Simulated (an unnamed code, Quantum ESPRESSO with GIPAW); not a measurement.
## ZnCl2: relaxing the structure ahead of an NMR calculation

Aim: relax the atoms of ZnCl2 and see how far that moves its NMR shieldings.

Method: DFT, LDA, plane-wave PAW (pslibrary 1.0.0 recipes), relaxation, in Quantum ESPRESSO with GIPAW 8.0dev (patched build).

The database entry behind the starting cell has ideal inner coordinates that were not refined, so it need not match the best structure at ambient conditions.

## (1) Set-up

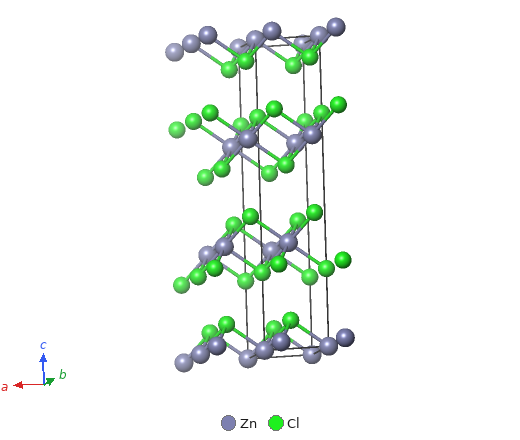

The cell as given, from a free direction (zinc blue, chlorine green). 2×2×1 cells are drawn. This picture shows the conventional cell, with its axes. Bonds to atoms that aren't drawn are left out. Some periodic images of atoms are drawn too.

## (2) A first single point

A self-consistent run at fixed geometry supplies the density and the potential.

Contents of input.yaml:

```yaml
crystal:
  lattice:
    - [1.887, 1.089459958, 5.9216666667]
    - [-1.887, 1.089459958, 5.9216666667]
    - [0.0, -2.1789199159, 5.9216666667]
  atoms:
    - { symbol: Zn, position: [0.0, 0.0, 0.0] }
    - { symbol: Cl, position: [0.75, 0.75, 0.75] }
    - { symbol: Cl, position: [0.25, 0.25, 0.25] }
kpoints:
  mp_grid: { grid: [6, 6, 6] }
scf:
  occupations: { method: fermi_dirac, width: 0.02 }
hamiltonian:
  xc: lda
output:
  forces: true
  stress: true
  efg: { quadrupole_moments_barn: { Zn: 0.122, Cl: -0.08112 } }
```

Started as:

```console
> dft run input.yaml --threads 2 --pin off --max-ram 4096MiB --backend cpu --events-out ev --progress --plain --runs-dir out
```

Numbers of over 12 decimals in the logs are rounded to 6 here.

The program printed:

```text
basis.fft_grid_basis auto: the FFT boxes are laid along the combinations [[1, 0, -1], [0, 1, -1], [0, 0, 1]] of the cell's own vectors, 3.774, 3.774 and 6.310 Å long. The dense box has 27×27×45 points. Along the cell's own vectors, as sized, it would have 45×45×45, 2.78 times as many. Of the 12 symmetry operations that the crystal satisfies within crystal.symmetry.tolerance (time reversal apart; of a slab, those that [...]
Engine: dft, aarch64-unknown-linux-gnu
Pseudopotentials: kind: paw
Pseudopotential: Zn, paw, valence charge 12, recommended cutoff 420 eV (normal), Zn.paw
Pseudopotential: Cl, paw, valence charge 7, recommended cutoff 420 eV (normal), Cl.paw
Functional definition: SPW92
  exchange = slater_x
  correlation = pw_c
Crystal: 3 atoms, lattice volume = 73.043 Å³
Basis set: ecut = 420 eV, 1447 PW (Γ), FFT grids on a1−a3, a2−a3, a3
Bands: 17, of which v1, the nominal top of the filled ones, is band 13 counted from 1 (12 counted from 0)
Symmetry: 12 space group operations
Space group: R-3m (ITA 166), of the structure as read, at distance tolerance 4.2e-5 Å
k-points: 32 of 216
Non-local potential: Zn, projectors of the file, l = 0: 2, l = 1: 2, l = 2: 3, l = 3: 1
Non-local potential: Cl, projectors of the file, l = 0: 2, l = 1: 2, l = 2: 2
PAW form: soft (Blöchl's): semilocal exchange-correlation on the pseudo side does not see the compensation charge
PAW frozen core: Zn, regenerated for the run's functional, and the local potential with it (the file was generated under x = pbe(κ = 0.804, μ = 0.219515), c = pbe(β = 0.066725))
PAW frozen core: Cl, regenerated for the run's functional, and the local potential with it (the file was generated under x = pbe(κ = 0.804, μ = 0.219515), c = pbe(β = 0.066725))
PAW one-centre angular grid: Zn, 590 points (default); XC on 64 Gauss nodes
PAW one-centre angular grid: Cl, 110 points (default); XC on 64 Gauss nodes
Initial density: superposition of atomic densities (neutral atoms: chi_scale 0, normalization atom), corrected by the library's trained network
Initial wavefunctions: pseudopotential atomic-orbital guess
Functional: x = slater, c = lda
SCF iter   1: F=—  HF=-5337.019092 eV  |F-HF|=—  |Δ(HF+E_count)|=         —  Δρ=7.97e-3  dr2=5.30e-2  ethr=1.77e-3  ⟨swp⟩=6.4  Hψ=2991  notcnv=0
preconditioner: auto → none  [insulator: Δε(μ)=2.733 eV  Ē_g=11.550 eV  σ=0.020 eV  W_gap=1.00  n_scr=16 (ndim 8)  ℏωp=22.2 eV  f_vac=0.073  D(μ)=0.00/eV (n_scr^D=0)  ε∞_Penn≈4.7]
SCF iter   2: F=—  HF=-5337.003466 eV  |F-HF|=—  |Δ(HF+E_count)|=   1.56e-2  Δρ=3.16e-3  dr2=8.02e-3  ethr=2.04e-4  ⟨swp⟩=2.7  Hψ=1258  notcnv=0
SCF iter   3: F=—  HF=-5337.001548 eV  |F-HF|=—  |Δ(HF+E_count)|=   1.92e-3  Δρ=1.49e-3  dr2=1.41e-3  ethr=3.08e-5  ⟨swp⟩=2.1  Hψ=860  notcnv=0
SCF iter   4: F=—  HF=-5337.001249 eV  |F-HF|=—  |Δ(HF+E_count)|=   2.99e-4  Δρ=9.07e-4  dr2=3.38e-4  ethr=5.43e-6  ⟨swp⟩=2.0  Hψ=920  notcnv=0
SCF iter   5: F=—  HF=-5337.001140 eV  |F-HF|=—  |Δ(HF+E_count)|=   1.09e-4  Δρ=1.27e-4  dr2=1.10e-5  ethr=1.30e-6  ⟨swp⟩=2.0  Hψ=704  notcnv=0
SCF iter   6: F=—  HF=-5337.001133 eV  |F-HF|=—  |Δ(HF+E_count)|=   6.72e-6  Δρ=2.10e-5  dr2=2.74e-7  ethr=4.23e-8  ⟨swp⟩=2.0  Hψ=726  notcnv=0
SCF iter   7: F=-5337.001133 eV  HF=-5337.001133 eV  |F-HF|=5.01e-9  |Δ(HF+E_count)|=   2.84e-8  Δρ=4.63e-6  dr2=1.11e-8  ethr=3.85e-10  ⟨swp⟩=4.0  Hψ=1920  notcnv=0
SCF 1 converged in 7 iterations: F = -5337.001133 eV  dr2 = 1.11e-8
[...]
SCF converged after 7 iterations
Free energy (F): -5337.001133 eV
Harris-Foulkes:  -5337.001133 eV  (|F-HF|=5.01e-9)
Internal energy: -5337.001133 eV  (E = F + TS)
E sigma→0 (E₀):  -5337.001133 eV
Fermi energy:    2.944885 eV
--- Per-component energies (eV) ---
  E_band       = -79.288358
  E_kinetic    = 446.870818
  E_local      = -2710.990026  (includes V_loc(G=0)·N_el)
  E_nonlocal   = 682.263436
  E_hartree    = 1098.324988
  E_xc         = -342.221364
  E_vxc        = -289.994300  (∫ρ·V_xc dr)
  E_paw        = -3012.133488  (= ΣΔE_a)
  E_vpaw       = -404.088822  (= ΣTr[D̂ρ^β])
  E_aug_tail   = -0.000164  (compensation charges beyond the density's cutoff)
  E_ewald      = -1501.053458
  E_core_change = 1.938125  (= ΣΔE_core)
  E_smearing   = -0.000000  (= −TS)
  E_closure    = -0.000000  (closes the sum)
  Σ components = -5337.001133   (vs F -5337.001133, Δ=0.00e0)
--- Forces (eV/Å), atoms counted from 1 ---
  atom   1  Zn    -0.00000000    -0.00000000    -0.00000000
  atom   2  Cl    -0.00000000    -0.00000000    -1.38039321
  atom   3  Cl     0.00000000     0.00000000     1.38039321
  max |Σ_I F_I| component: 1.33e-30 eV/Å
--- Stress (GPa, compression-positive) ---
      -10.340257       0.000000       0.000000
        0.000000     -10.340257       0.000000
       -0.000000       0.000000      -9.543145
  P = ⅓ Tr σ = -10.0746 GPa (-100.746 kbar)
--- PAW observables at the nuclei: V_zz in 10²¹ V/m², potentials from the cell's mean, atoms counted from 1 ---
  atom   1  Zn V_zz =    +0.357228   η = 0.0000   by run symmetry: allowed   C_q = +1.0538 MHz
            electrostatic potential = -3937.885097 V   contact ρ = none
  atom   2  Cl V_zz =    -2.408116   η = 0.0000   by run symmetry: allowed   C_q = +4.7235 MHz
            electrostatic potential = -1773.065670 V   contact ρ = none
  atom   3  Cl V_zz =    -2.408116   η = 0.0000   by run symmetry: allowed   C_q = +4.7235 MHz
            electrostatic potential = -1773.065670 V   contact ρ = none
```

Run time: 2.8 s. Hardware: 2 threads of Arm Neoverse N1, shared host; peak memory 0.36 GiB; 4.9 s of CPU time.

Reading the cycles: dr2 is the Hartree energy of the density residual (eV), the measure of convergence; HF is the Harris–Foulkes estimate of the energy, which meets the free energy F at convergence.

| Property | Result |
| --- | --- |
| free energy | -5337.0011 eV |
| Fermi energy | 2.945 eV |
| gap by band count | 2.845 eV |
| electrons | 26 |
| symmetry operations | 12 |
| pressure | -10.07 GPa |

The largest force, 1.38 eV/Å, shows that the atoms would still move at this level, mesh and basis. At -10.1 GPa the cell is away from the equilibrium volume of this level: left free, it would shrink.

(Part 1 of 2 ends here.)

[Banner, clock, file and message-heading lines were taken out of the pw.x and gipaw.x logs.]

[Logs are printed without paths, hosts, clocks, repeated set-up lines and the standing remarks that a program may print on its own settings, such as how far it seeks lower states.]

[Hosts, paths, dates, database ids (printed as entryN), source tags and the programs' standing remarks are cut or masked in the printed files.]
